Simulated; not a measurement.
# Magnetic order in a calculation of RbGdS₂

RbGdS₂ in the trigonal space group R3̄m. Collinear spins, PBEsol+U. Red arrows stand for moments up, blue ones for moments down; the arrows' direction in space is only a way to draw them. Other atoms are drawn small. Thin lines mark a cell that repeats in the calculation.

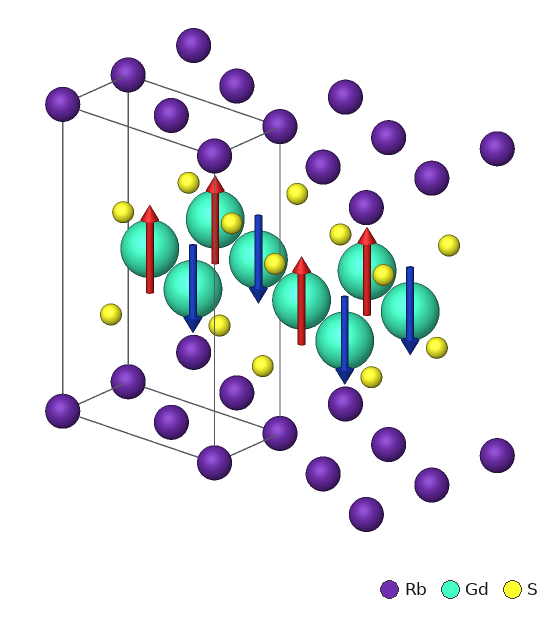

The Gd atoms carry 6.99 μB each, as the program attributes them to the atoms. Counted once each, as many moments point up as down, so the order is antiferromagnetic; the picture shows some atoms more than once. Seen from any one Gd atom, of the 6 Gd at 4.11 Å, 2 are parallel and 4 antiparallel. One run doesn't tell whether another order has a lower energy.

Measured cost: 26 s on 4 threads of Arm Neoverse V1, shared host (SCF, PBEsol+U, spin-polarised, RbGdS2, 8 atoms, k-mesh 8×8×4, cutoff 420 eV).
